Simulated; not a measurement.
# GdIn5Rh (P4/mmm): equation of state with a fit in Python

A script is to give an equation of state with a fit; the system is GdIn5Rh (P4/mmm).

All numbers are computed with the Python package of the program. Level of theory: DFT PBEsol, plane waves, PAW.

## (1) The system

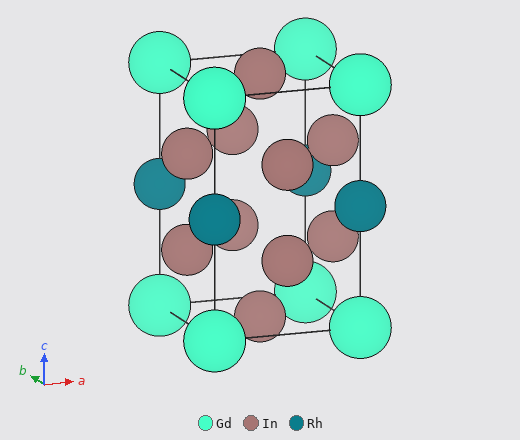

The starting structure, viewed slightly off an axis; gadolinium teal, indium brown, rhodium blue. Atoms on cell faces are repeated.

The script holds or builds the structure itself.

## (2) Script

Contents of eos_gdin5rh.py:

```python
"""Equation of state of GdIn5Rh."""

import warnings

import dft as az
import numpy as np
from pymatgen.analysis.eos import EOS

VECTORS = np.array([
    [4.645851, 0.0, 0.0],
    [0.0, 4.645851, 0.0],
    [0.0, 0.0, 7.472325],
])
SITES = [
    ("Gd", (0.0, 0.0, 0.0), 4.9),
    ("In", (0.0, 0.5, 0.302126), 0.0),
    ("In", (0.0, 0.5, 0.697874), 0.0),
    ("In", (0.5, 0.0, 0.302126), 0.0),
    ("In", (0.5, 0.0, 0.697874), 0.0),
    ("In", (0.5, 0.5, 0.0), 0.0),
    ("Rh", (0.0, 0.0, 0.5), 0.0),
]


def crystal_on(cell):
    crystal = az.Crystal(lattice=az.Lattice.of(cell))
    for symbol, position, moment in SITES:
        crystal = crystal.atom(symbol, position, moment=moment or None)
    return crystal

warnings.simplefilter("ignore", az.DeckWarning)

# uniform scaling of the cell
volumes, energies = [], []
for scale in np.linspace(0.92, 1.08, 7):
    cell = VECTORS * scale ** (1 / 3)
    setup = (
        crystal_on(cell).calculation()
        .functional("pbesol")
        .occupations("Fermi-Dirac")  # the run then minimises F = E - TS
        .spin(az.SpinTreatment.COLLINEAR)
        .basis(500)  # a bare number is in eV
        .kpoints(6, 6, 4)  # sampling of the Brillouin zone
    )
    r = setup.run(threads=1).report
    volumes.append(abs(np.linalg.det(cell)) / len(SITES))
    energies.append(r["free_energy_ev"] / len(SITES))
    print(f"V = {volumes[-1]:8.4f} A^3/atom  F = {energies[-1]:.5f} eV/atom")

for form in ["vinet", "pourier_tarantola"]:
    fit = EOS(eos_name=form).fit(volumes, energies)
    print(f"{form:18s} V0 {fit.v0:8.4f} A^3/atom  B0 {fit.b0_GPa:7.1f} GPa  B1 {fit.b1:5.2f}")
```

## (3) Launch

Command:

```bash
python eos_gdin5rh.py
```

The program printed:

```text
V =  21.1971 A^3/atom  F = -6171.00557 eV/atom
V =  21.8115 A^3/atom  F = -6171.02050 eV/atom
V =  22.4259 A^3/atom  F = -6171.02524 eV/atom
V =  23.0403 A^3/atom  F = -6171.02136 eV/atom
V =  23.6547 A^3/atom  F = -6171.01021 eV/atom
V =  24.2691 A^3/atom  F = -6170.99292 eV/atom
V =  24.8835 A^3/atom  F = -6170.97046 eV/atom
vinet              V0  22.4398 A^3/atom  B0    81.6 GPa  B1  5.12
pourier_tarantola  V0  22.4411 A^3/atom  B0    81.7 GPa  B1  4.99
```

It took 4.4 min on 1 thread of Intel Xeon 6975P-C (Granite Rapids), shared host; peak memory 1.1 GiB.

## (4) What each run gave

One row for each of the 7 runs:

| run | volume (Å³/atom) | energy from run 3 (meV/atom) | moment (μB/cell) | SCF cycles | CPU time (s) |
| --- | --- | --- | --- | --- | --- |
| 1 | 21.197 | 19.67 | 6.87 | 14 | 34 |
| 2 | 21.811 | 4.74 | 6.86 | 15 | 41 |
| 3 | 22.426 | 0.00 | 6.86 | 15 | 37 |
| 4 | 23.040 | 3.88 | 6.86 | 15 | 37 |
| 5 | 23.655 | 15.03 | 6.86 | 15 | 38 |
| 6 | 24.269 | 32.32 | 6.86 | 15 | 38 |
| 7 | 24.884 | 54.78 | 6.87 | 16 | 41 |

Energies are free energies F = E - TS of the smeared occupations. 

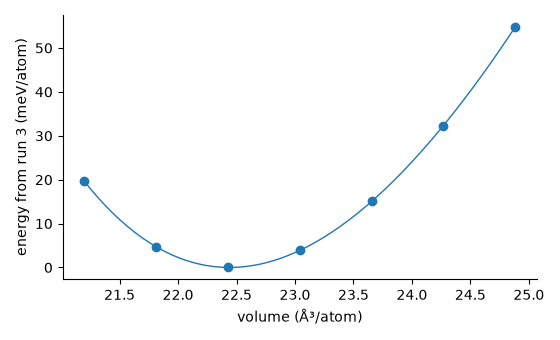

Energy against volume; the line is a third-order Birch-Murnaghan fit.

## (5) Summary of results

| quantity | value |
| --- | --- |
| runs compared | 7 |
| range of energy | 54.78 meV/atom |
| lowest point, volume (Å³/atom) | 22.426 |
| equilibrium volume (fit) | 22.44 Å³/atom |
| bulk modulus (fit) | 82 GPa |

What this shows: A third-order Birch-Murnaghan fit through the 7 points (the script's own form differs a little) has its minimum at 22.44 Å³ an atom, 2.6 % below the typed cell, with a bulk modulus of 82 GPa and dB/dP = 5.2. From that minimum the energy rises by 19.7 meV an atom on the compressed side and 54.8 meV on the expanded side. Caveats:
- Open f shells: without a Hubbard U, without spin-orbit coupling; the state reached hangs on the start and needn't be the lowest.
- Shape and fractional positions are held along the curve, so the bulk modulus is an upper value where they are free to relax, by a factor of two or more in layered or hydrogen-bonded cells.
- The mesh is modest for a metal, so energies can be off by several to tens of meV an atom and pressures by half a GPa or more; differences at equal mesh fare better.
- The structure comes from a database of computed cells and needn't be a stable or known phase.
